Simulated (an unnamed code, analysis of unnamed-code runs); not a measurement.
# Al_H (+2) in a 64-atom cell of AlH3 (R-3c)

Aim: the structure, spin and electronic states of Al_H in AlH3 (R-3c) with charge +2. The model is a cell of 64 host atoms with 1 H taken out and 1 Al put in.

Main program and level: unnamed code; plane-wave PAW DFT, r2SCAN; relaxation and single points of a defect supercell at fixed charge in a uniform background.

**1. The structure**

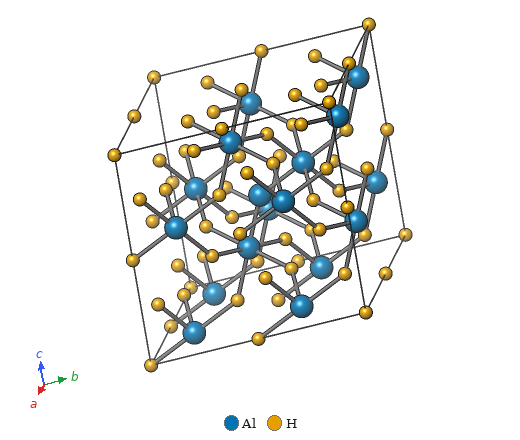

Start, viewed slightly off an axis; aluminium blue, hydrogen orange. Bonds to atoms that aren't drawn are left out. Some periodic images of atoms are drawn too.

The cell holds 64 atoms: 17 Al and 47 H. Its edges and angles: a = 9.361 Å, b = 9.361 Å, c = 9.361 Å, α = 56.5°, β = 56.5°, γ = 56.5°. It derives from AlH3 (space group R-3c). Nearest the centre at fractional (0.375, 0.561, 0.689): Al28 at 0.00 Å, Al25 at 1.71 Å, Al58 at 1.71 Å, H13 at 2.41 Å, H29 at 2.41 Å, H23 at 2.41 Å, H31 at 2.41 Å, H32 at 2.42 Å. The cell carries charge +2.

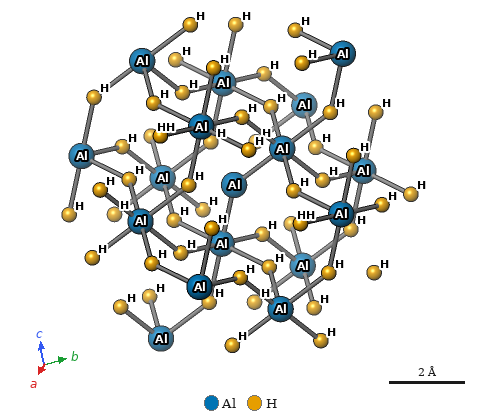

The atoms within 5 Å of the centre. Bonds to atoms that aren't drawn are left out.

Coordinates:

```xyz
64
Lattice="4.4308 2.5581 7.8394 -4.4308 2.5581 7.8394 0.0000 -5.1162 7.8394" Properties=species:S:1:pos:R:3 pbc="T T T"
Al    0.0000    0.0000    5.8795
Al    0.0000    0.0000    0.0000
H    -0.8253    1.1287    4.8996
H     1.3901    0.1504    4.8996
H     0.5648    1.2791    6.8595
H    -1.3901   -0.1504    6.8595
H     0.8253   -1.1287    6.8595
H    -0.5648   -1.2791    4.8996
Al    0.0000   -2.5581    9.7992
Al    0.0000   -2.5581    3.9197
H    -0.8253   -1.4295    8.8193
H     1.3901   -2.4077    8.8193
H     0.5648   -1.2791   10.7792
H    -1.3901   -2.7085   10.7792
H     0.8253   -3.6868   10.7792
H    -0.5648   -3.8372    8.8193
Al   -2.2154    1.2791    9.7992
Al   -2.2154    1.2791    3.9197
H    -3.0407    2.4077    8.8193
H    -0.8253    1.4295    8.8193
H    -1.6506    2.5581   10.7792
H    -3.6055    1.1287   10.7792
H    -1.3901    0.1504   10.7792
H    -2.7802    0.0000    8.8193
Al   -2.2154   -1.2791   13.7189
Al   -2.2154   -1.2791    7.8394
H    -3.0407   -0.1504   12.7390
Al   -0.8253   -1.1287   12.7390
H    -1.6506    0.0000   14.6989
H    -3.6055   -1.4295   14.6989
H    -1.3901   -2.4077   14.6989
H    -2.7802   -2.5581   12.7390
Al    2.2154    1.2791    9.7992
Al    2.2154    1.2791    3.9197
H     1.3901    2.4077    8.8193
H     3.6055    1.4295    8.8193
H     2.7802    2.5581   10.7792
H     0.8253    1.1287   10.7792
H     3.0407    0.1504   10.7792
H     1.6506    0.0000    8.8193
Al    2.2154   -1.2791   13.7189
Al    2.2154   -1.2791    7.8394
H     1.3901   -0.1504   12.7390
H     3.6055   -1.1287   12.7390
H     2.7802    0.0000   14.6989
H     0.8253   -1.4295   14.6989
H     3.0407   -2.4077   14.6989
H     1.6506   -2.5581   12.7390
Al    0.0000    2.5581   13.7189
Al    0.0000    2.5581    7.8394
H    -0.8253    3.6868   12.7390
H     1.3901    2.7085   12.7390
H     0.5648    3.8372   14.6989
H    -1.3901    2.4077   14.6989
H     0.8253    1.4295   14.6989
H    -0.5648    1.2791   12.7390
Al    0.0000    0.0000   17.6386
Al    0.0000    0.0000   11.7591
H    -0.8253    1.1287   16.6587
H     1.3901    0.1504   16.6587
H     0.5648    1.2791   18.6186
H    -1.3901   -0.1504   18.6186
H     0.8253   -1.1287   18.6186
H    -0.5648   -1.2791   16.6587
```

Screening for the image-charge correction: ε∞ = (5.03, 5.03, 5.22), ε0 = (11.55, 11.55, 14.49), computed on the host (DFPT, PBEsol, on the LDA cell), and a cell off the functional's own equilibrium shifts the ionic part.

The cell's shortest repeat is 8.9 Å.

**2. Geometry, r2SCAN**

Each atom starts 0.05 Å or so off its site in a random direction: a symmetric start keeps its symmetry, and would miss off-centre moves and Jahn–Teller distortions. Forces are taken at the zone centre alone. The cell holds 2 electrons fewer than the neutral one, with a uniform background that keeps it neutral on the whole.

File qp2.relax_smeared/input.yaml:

```yaml
crystal:
  lattice:
    - [2.21539426, 1.27905849, 3.91969988]
    - [-2.21539426, 1.27905849, 3.91969988]
    - [0.0, -2.55811693, 3.9196999]
  atoms:
    - { symbol: Al, position: [0.5, 0.5, 0.5] }
    - { symbol: Al, position: [0.0, 0.0, 0.0] }
    - { symbol: H, position: [0.3774695, 0.75, 0.1225305] }
    - { symbol: H, position: [0.75, 0.1225305, 0.3774695] }
    - { symbol: H, position: [0.8774695, 0.6225305, 0.25] }
    - { symbol: H, position: [0.25, 0.8774695, 0.6225305] }
    - { symbol: H, position: [0.6225305, 0.25, 0.8774695] }
    - { symbol: H, position: [0.1225305, 0.3774695, 0.75] }
  supercell: [2, 2, 2]
  defects: [{ substitution: { at: 27, symbol: Al } }]
total_charge: 2
basis:
  ecutwfc: 500
  xc_grid: 2
hamiltonian:
  xc: r2scan
  pseudopotentials: { kind: paw, paw: { folder: soft_1 } }
kpoints:
  mp_grid: { grid: [1, 1, 1] }
scf:
  occupations: { method: fermi_dirac, width: 0.01 }
  max_iter: 80
output:
  forces: true
  charged_corrections:
    epsilon: [5.03, 5.03, 5.22]
    static_epsilon: [11.55, 11.55, 14.49]
relax:
  f_tol: 0.01
  max_steps: 80
  random_displacement: { amplitude: 0.05, seed: 1646 }
checkpoint:
  write: "../qp2.relax_smeared.run"
  compress: false
  write_wavefunctions: true
  write_every: 100000
```

Launch:

```sh
dft run input.yaml --threads 4 --pin off --max-ram 7536MiB --backend cpu --events-out ev --progress --plain --runs-dir out
```

Numbers of over 12 decimals in the logs are rounded to 6 here.

Output:

```text
[... repeated set-up lines and file paths are left out, and long positions are rounded to six places ...]
Engine: dft, aarch64-unknown-linux-gnu
Pseudopotentials: kind: paw
Pseudopotential: Al, paw, valence charge 3, recommended cutoff 500 eV (meta_gga), soft_1/Al.paw
Pseudopotential: H, paw, valence charge 1, recommended cutoff 500 eV (meta_gga), soft_1/H.paw
Functional definition: r2SCAN
  parameter k0 = 0.174
  parameter k1 = 0.065
  parameter a1 = 4.9479
  exchange = r2scan_x(k0 = k0, k1 = k1, a1 = a1)
  correlation = r2scan_c
Crystal: 64 atoms, lattice volume = 533.133 Å³
Basis set: ecut = 500 eV, 13517 PW (Γ), exchange–correlation on 144×144×144 points (8 copies of the dense FFT grid, shifted against one another)
Bands: 112, of which v1, the nominal top of the filled ones, is band 48 counted from 1 (47 counted from 0)
Symmetry: 1 space group operations
k-points: 1
Non-local potential: Al, projectors of the file, l = 0: 2, l = 1: 2, l = 2: 1
Non-local potential: H, projectors of the file, l = 0: 2, l = 1: 1
PAW form: soft (Blöchl's): semilocal exchange-correlation on the pseudo side does not see the compensation charge
PAW frozen core: Al, regenerated for the run's functional (the file was generated under x = pbe(κ = 0.804, μ = 0.219515), c = pbe(β = 0.066725))
PAW one-centre angular grid: Al, 302 points (default); XC on 160 Gauss nodes
PAW one-centre angular grid: H, 302 points (default); XC on 160 Gauss nodes
Initial density: superposition of atomic densities (chi_scale 0.1, normalization cell, long waves kept (reshape's long-wave potential 0.09 eV rms))
Initial wavefunctions: pseudopotential atomic-orbital guess
Functional: x = r2scan, c = r2scan; τ floored in thin density (d = 2e-4 eV/Å³)
SCF iter   1: F=—  HF=-9932.893251 eV  |F-HF|=—  |Δ(HF+E_count)|=         —  Δρ=9.21e-2  dr2=3.45e1  dr2_τ=3.30e-1  ethr=3.10e-3  ⟨swp⟩=6.0  Hψ=564  notcnv=0  defer=45
preconditioner: auto → Resta (q_TF=auto, 2.050 Å⁻¹)  ε∞=2.6  [insulator: Δε(μ)=1.712 eV  Ē_g=12.378 eV  σ=0.010 eV  W_gap=1.00  n_scr=70 (ndim 8)  ℏωp=15.8 eV  f_vac=0.000  D(μ)=0.00/eV (n_scr^D=0)  ε∞_Penn≈2.6]
SCF iter   2: F=—  HF=-9929.217026 eV  |F-HF|=—  |Δ(HF+E_count)|=    3.68e0  Δρ=4.71e-2  dr2=9.47e0  dr2_τ=1.88e-1  ethr=3.10e-3  ⟨swp⟩=3.0  Hψ=181  notcnv=0  defer=60
SCF iter   3: F=—  HF=-9928.280063 eV  |F-HF|=—  |Δ(HF+E_count)|=   9.37e-1  Δρ=4.21e-3  dr2=1.06e-1  dr2_τ=4.67e-3  ethr=3.10e-3  ⟨swp⟩=2.0  Hψ=101  notcnv=0  defer=60
SCF iter   4: F=—  HF=-9928.305002 eV  |F-HF|=—  |Δ(HF+E_count)|=   2.49e-2  Δρ=1.84e-3  dr2=1.02e-2  dr2_τ=9.25e-4  ethr=1.10e-4  ⟨swp⟩=3.0  Hψ=88  notcnv=0  defer=60
SCF iter   5: F=—  HF=-9928.313600 eV  |F-HF|=—  |Δ(HF+E_count)|=   8.60e-3  Δρ=2.55e-4  dr2=4.32e-4  dr2_τ=1.22e-5  ethr=1.07e-5  ⟨swp⟩=2.0  Hψ=101  notcnv=0  defer=60
SCF iter   6: F=—  HF=-9928.313867 eV  |F-HF|=—  |Δ(HF+E_count)|=   2.67e-4  Δρ=4.86e-5  dr2=2.70e-5  dr2_τ=2.94e-7  ethr=4.50e-7  ⟨swp⟩=2.0  Hψ=160  notcnv=0  defer=60
SCF iter   7: F=—  HF=-9928.313870 eV  |F-HF|=—  |Δ(HF+E_count)|=   2.42e-6  Δρ=1.96e-5  dr2=4.11e-6  dr2_τ=4.70e-8  ethr=2.60e-9  ⟨swp⟩=4.0  Hψ=260  notcnv=0
SCF iter   8: F=-9928.313870 eV  HF=-9928.313870 eV  |F-HF|=9.12e-9  |Δ(HF+E_count)|=   6.94e-8  Δρ=4.77e-6  dr2=1.69e-7  dr2_τ=2.65e-9  ethr=2.60e-9  ⟨swp⟩=3.0  Hψ=212  notcnv=0
SCF 1 converged in 8 iterations: F = -9928.313870 eV  dr2 = 1.69e-7
  greatest PAW one-centre occupation: 0.768 electrons in one spin orbital (limit 2), on the Al atom at site 27 (counted from 0), in its partial waves of l = 0
relax step   1: F+E_penalty+E_count = -9928.31386975 eV  Δ(F+E_penalty+E_count) = +0.000e0 eV  max|allowed force component| = 1.777e1 eV/Å  Δτ_max = 0.0000 Å  (8 SCF iters, dr2 threshold 2.50e-6 eV, accepted)
[... the SCF cycles and remarks between the steps are left out from here to the last step ...]
relax step   2: F+E_penalty+E_count = -9936.72225980 eV  Δ(F+E_penalty+E_count) = -8.408e0 eV  max|allowed force component| = 9.018e0 eV/Å  Δτ_max = 0.1974 Å  (5 SCF iters, dr2 threshold 1.00e-4 eV, accepted)
relax step   3: F+E_penalty+E_count = -9940.62533019 eV  Δ(F+E_penalty+E_count) = -3.903e0 eV  max|allowed force component| = 5.325e0 eV/Å  Δτ_max = 0.1948 Å  (5 SCF iters, dr2 threshold 1.00e-4 eV, accepted)
relax step   4: F+E_penalty+E_count = -9942.24112676 eV  Δ(F+E_penalty+E_count) = -1.616e0 eV  max|allowed force component| = 3.968e0 eV/Å  Δτ_max = 0.1949 Å  (5 SCF iters, dr2 threshold 1.00e-4 eV, accepted)
relax step   5: F+E_penalty+E_count = -9943.32290924 eV  Δ(F+E_penalty+E_count) = -1.082e0 eV  max|allowed force component| = 2.844e0 eV/Å  Δτ_max = 0.1950 Å  (5 SCF iters, dr2 threshold 1.00e-4 eV, accepted)
relax step   6: F+E_penalty+E_count = -9944.08576667 eV  Δ(F+E_penalty+E_count) = -7.629e-1 eV  max|allowed force component| = 1.642e0 eV/Å  Δτ_max = 0.1983 Å  (5 SCF iters, dr2 threshold 1.00e-4 eV, accepted)
relax step   7: F+E_penalty+E_count = -9944.62997035 eV  Δ(F+E_penalty+E_count) = -5.442e-1 eV  max|allowed force component| = 8.803e-1 eV/Å  Δτ_max = 0.2000 Å  (5 SCF iters, dr2 threshold 1.00e-4 eV, accepted)
relax step   8: F+E_penalty+E_count = -9944.97107077 eV  Δ(F+E_penalty+E_count) = -3.411e-1 eV  max|allowed force component| = 4.865e-1 eV/Å  Δτ_max = 0.1948 Å  (5 SCF iters, dr2 threshold 1.00e-4 eV, accepted)
relax step   9: F+E_penalty+E_count = -9945.15983467 eV  Δ(F+E_penalty+E_count) = -1.888e-1 eV  max|allowed force component| = 3.388e-1 eV/Å  Δτ_max = 0.2000 Å  (5 SCF iters, dr2 threshold 6.80e-5 eV, accepted)
relax step  10: F+E_penalty+E_count = -9945.19058347 eV  Δ(F+E_penalty+E_count) = -3.075e-2 eV  max|allowed force component| = 2.063e-1 eV/Å  Δτ_max = 0.1699 Å  (5 SCF iters, dr2 threshold 3.51e-5 eV, accepted)
relax step  11: F+E_penalty+E_count = -9945.21474759 eV  Δ(F+E_penalty+E_count) = -2.416e-2 eV  max|allowed force component| = 7.305e-2 eV/Å  Δτ_max = 0.0736 Å  (4 SCF iters, dr2 threshold 1.58e-5 eV, accepted)
relax step  12: F+E_penalty+E_count = -9945.21607893 eV  Δ(F+E_penalty+E_count) = -1.331e-3 eV  max|allowed force component| = 9.280e-2 eV/Å  Δτ_max = 0.0258 Å  (5 SCF iters, dr2 threshold 6.69e-7 eV, accepted)
relax step  13: F+E_penalty+E_count = -9945.21849863 eV  Δ(F+E_penalty+E_count) = -2.420e-3 eV  max|allowed force component| = 2.090e-2 eV/Å  Δτ_max = 0.0197 Å  (5 SCF iters, dr2 threshold 1.08e-6 eV, accepted)
SCF iter   1: F=—  HF=-9945.218933 eV  |F-HF|=—  |Δ(HF+E_count)|=         —  Δρ=4.81e-4  dr2=8.99e-4  dr2_τ=3.64e-5  ethr=1.11e-5  ⟨swp⟩=4.0  Hψ=238  notcnv=0  defer=57
SCF iter   2: F=—  HF=-9945.218821 eV  |F-HF|=—  |Δ(HF+E_count)|=   1.11e-4  Δρ=2.57e-4  dr2=2.41e-4  dr2_τ=3.27e-6  ethr=9.36e-7  ⟨swp⟩=1.0  Hψ=129  notcnv=0  defer=57
SCF iter   3: F=—  HF=-9945.218801 eV  |F-HF|=—  |Δ(HF+E_count)|=   1.98e-5  Δρ=1.38e-5  dr2=1.01e-6  dr2_τ=2.27e-8  ethr=2.52e-7  ⟨swp⟩=2.0  Hψ=103  notcnv=0  defer=57
SCF iter   4: F=—  HF=-9945.218898 eV  |F-HF|=—  |Δ(HF+E_count)|=   9.64e-5  Δρ=4.01e-6  dr2=7.15e-8  dr2_τ=1.55e-9  ethr=1.04e-10  ⟨swp⟩=4.0  Hψ=260  notcnv=0
SCF iter   5: F=-9945.218898 eV  HF=-9945.218898 eV  |F-HF|=1.68e-9  |Δ(HF+E_count)|=   8.57e-8  Δρ=6.67e-7  dr2=1.81e-9  dr2_τ=5.68e-11  ethr=7.45e-11  ⟨swp⟩=1.0  Hψ=219  notcnv=0
SCF 14 converged in 5 iterations: F = -9945.218898 eV  dr2 = 1.81e-9
relax step  14: F+E_penalty+E_count = -9945.21889792 eV  Δ(F+E_penalty+E_count) = -3.993e-4 eV  max|allowed force component| = 7.401e-3 eV/Å  Δτ_max = 0.0056 Å  (5 SCF iters, accepted)
NSCF: frozen V_eff on 1 k-points
the band table was solved once a step of the walk had ended and its energy, with any forces and stress, was formed, with the checks that follow a solve (701 applications of the Hamiltonian). They found nothing against the state; [...]
iter 1 solved again at ethr=1.90e-12 eV; its pass at ethr=3.10e-3 eV (dr2=1.82e-9 eV) is discarded
SCF iter   1: F=—  HF=-9945.218898 eV  |F-HF|=—  |Δ(HF+E_count)|=         —  Δρ=6.67e-7  dr2=1.82e-9  dr2_τ=5.68e-11  ethr=1.90e-12  ⟨swp⟩=1.0  Hψ=312  notcnv=0
SCF iter   2: F=-9945.218898 eV  HF=-9945.218898 eV  |F-HF|=7.88e-10  |Δ(HF+E_count)|=   1.27e-9  Δρ=3.87e-7  dr2=5.58e-10  dr2_τ=1.62e-11  ethr=1.89e-12  ⟨swp⟩=2.0  Hψ=164  notcnv=0
SCF 15 converged in 2 iterations: F = -9945.218898 eV  dr2 = 5.58e-10
NSCF: frozen V_eff on 1 k-points
the band table was solved once a step of the walk had ended and its energy, with any forces and stress, was formed, with the checks that follow a solve (447 applications of the Hamiltonian). They found nothing against the state; [...]
SCF converged after 2 iterations
Free energy (F): -9945.218898 eV
Harris-Foulkes:  -9945.218898 eV  (|F-HF|=7.88e-10)
Internal energy: -9945.218898 eV  (E = F + TS)
E sigma→0 (E₀):  -9945.218898 eV
Fermi energy:    3.201507 eV
--- Per-component energies (eV) ---
  E_band       = -197.070733
  E_kinetic    = 1054.870078
  E_local      = -635.296246  (includes V_loc(G=0)·N_el)
  E_nonlocal   = 170.815892
  E_hartree    = 189.020870
  E_xc         = -1018.578285
  E_vxc        = -1117.974543  (∫ρ·V_xc dr)
  E_paw        = -8100.037889  (= ΣΔE_a)
  E_vpaw       = -92.883126  (= ΣTr[D̂ρ^β])
  E_aug_tail   = -0.004217  (compensation charges beyond the density's cutoff)
  E_vtau       = 45.359686  (kinetic-family band-sum trace: ∫τ·v_τ [+ j·A + Jᵃ·Aᵃ] dr)
  E_ewald      = -1604.987263
  E_core_change = -1.021837  (= ΣΔE_core)
  E_smearing   = -0.000000  (= −TS)
  E_closure    = 0.000000  (closes the sum)
  E_deformation_potential = 21.339838  (in the stress; not in F)
  Σ components = -9945.218898   (vs F -9945.218898, Δ=0.00e0)
--- Forces (eV/Å), atoms counted from 1 ---
  atom   1  Al    -0.00086025     0.00416232     0.00110405
  atom   2  Al     0.00025023    -0.00105215     0.00120012
  [... 10 atoms left out ...]
  atom  13  H      0.00061079     0.00364533    -0.00032472
  [... 9 atoms left out ...]
  atom  23  H     -0.00230304     0.00233495    -0.00161281
  [... 1 atom left out ...]
  atom  25  Al    -0.00229383     0.00032615     0.00010269
  [... 1 atom left out ...]
  atom  27  H      0.00104131     0.00019557    -0.00074582
  atom  28  Al    -0.00172632    -0.00319093    -0.00185189
  atom  29  H      0.00149577    -0.00020708    -0.00102234
  [... 1 atom left out ...]
  atom  31  H     -0.00050527     0.00108617    -0.00248733
  atom  32  H      0.00177207     0.00184208    -0.00066794
  [... 10 atoms left out ...]
  atom  43  H     -0.00080552     0.00039227    -0.00097746
  [... 14 atoms left out ...]
  atom  58  Al     0.00048107    -0.00088384     0.00018681
  [... 6 atoms left out ...]
  max |Σ_I F_I| component: 1.65e-4 eV/Å
--- Charged-cell corrections in eV (Makov–Payne, q = +2.000 e, ε = [11.550, 11.550, 14.490]) ---
  F (periodic)     = -9945.218898  (uncorrected; the corrections below are reported, never added to it)
  E_corr1          = +0.823383  (monopole, q²α_M/2ε̄L, of the cell on which ε is isotropic)
  F Makov-Payne    = -9944.395514  (F + E_corr1; no measured alignment; for a localised charge, not one spread in a band: unchecked)
  no potential alignment in this run, which stands beside a crystal: run the host's input off dft write-host-input, and read the two finished runs by dft place-levels (neither reads a slab, a wire or a sheet, whose cell leaves a vacuum)
--- Band table (eV) ---
  k-point 0: bands = ["-8.0045", "-6.4090", "-5.6794", "-5.5712", [... 104 left out ...] "12.9373", "13.4408", "13.4768", "13.5689"]
--- Relaxed structure (14 steps of the walk, 14 accepted, 0 SCFs on fresh bases) ---
  F+E_penalty+E_count = -9945.21889792 eV   max|allowed force component| = 7.401e-3 eV/Å
  atoms:
    - { symbol: Al, position: [0.253710, 0.244571, 0.263298] }
    - { symbol: Al, position: [0.000900, -0.003295, -0.001044] }
    [... 10 atoms left out ...]
    - { symbol: H, position: [0.433021, 0.307676, 0.638160] }
    [... 9 atoms left out ...]
    - { symbol: H, position: [0.305826, 0.629761, 0.444652] }
    [... 1 atom left out ...]
    - { symbol: Al, position: [0.256057, 0.743931, 0.747251] }
    [... 1 atom left out ...]
    - { symbol: H, position: [0.194945, 0.870635, 0.557454] }
    - { symbol: Al, position: [0.346585, 0.378373, 0.827974] }
    - { symbol: H, position: [0.450562, 0.798900, 0.618765] }
    [... 1 atom left out ...]
    - { symbol: H, position: [0.303310, 0.625538, 0.946479] }
    - { symbol: H, position: [0.053394, 0.689783, 0.880660] }
    [... 10 atoms left out ...]
    - { symbol: H, position: [0.691677, 0.381381, 0.554593] }
    [... 14 atoms left out ...]
    - { symbol: Al, position: [0.505741, 0.525048, 0.480878] }
    [... 6 atoms left out ...]
```

Elapsed: 55 s, on 4 threads of Arm Neoverse V1, shared host; peak memory 0.79 GiB; 3.5 min of CPU time.

The steps of the relaxation:

```tsv
step	energy less that of the first step (eV)	largest force component (eV/Å)
1	0.0000	17.7652
2	-8.4084	9.0179
3	-12.3115	5.3251
4	-13.9273	3.9676
5	-15.0090	2.8445
6	-15.7719	1.6421
7	-16.3161	0.8803
8	-16.6572	0.4865
9	-16.8460	0.3388
10	-16.8767	0.2063
11	-16.9009	0.0731
12	-16.9022	0.0928
13	-16.9046	0.0209
14	-16.9050	0.0074
```

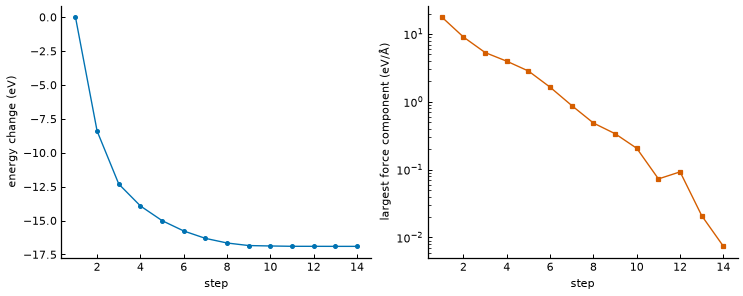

Energy and largest force along the relaxation.

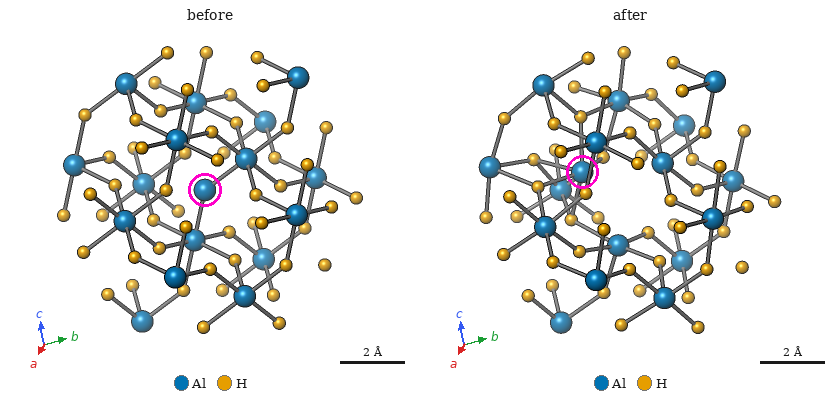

Before and after: the atoms that start within 5 Å of the centre. Al28, which moves most, is ringed if it is among them. Bonds to atoms that aren't drawn are left out.

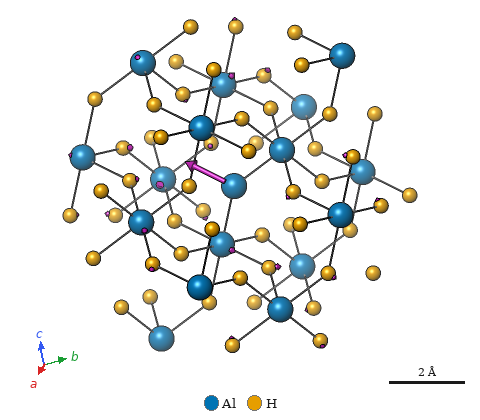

Displacements in the relaxation from the typed sites near the centre, scaled, the mean shift taken out; the longest in the cell stands for 1.53 Å. Bonds to atoms that aren't drawn are left out.

The atoms that moved most (Å, from the sites as typed, ahead of the random displacement, the mean shift of all atoms taken out):

```tsv
atom	dx	dy	dz	length
Al28	0.689	-1.248	-0.564	1.534
Al9	0.034	0.030	-0.260	0.264
Al18	-0.221	-0.081	-0.017	0.236
Al58	-0.081	0.181	0.092	0.219
H56	-0.175	0.088	0.078	0.211
H15	-0.120	0.089	0.142	0.206
H63	-0.144	-0.074	-0.038	0.166
Al41	0.042	0.132	0.091	0.166
```

The largest force component ends at 0.0074 eV/Å, within the tolerance of 0.01 eV/Å. The energy fell by 16.91 eV, counted from the randomly displaced start.

Neighbours of Al28 at the end:

```tsv
atom	distance (Å)
H3	1.754
H48	1.757
H14	1.808
H13	1.836
H15	1.942
Al58	2.579
Al9	2.646
H32	2.745
Al25	2.766
Al18	2.803
```

(Part 1 of 2 ends here.)

[Logs are printed without paths, hosts, clocks, repeated set-up lines and the standing remarks that a program may print on its own settings, such as how far it seeks lower states.]

[Hosts, paths, dates, database ids (printed as entryN), source tags and the programs' standing remarks are cut or masked in the printed files.]

[A defect's name tells the site on which it was built; relaxed atoms can leave that site.]

[For some hosts the program warned that the k-mesh of the response run may be too coarse for force constants and the static dielectric constant; such warnings are not shown here.]
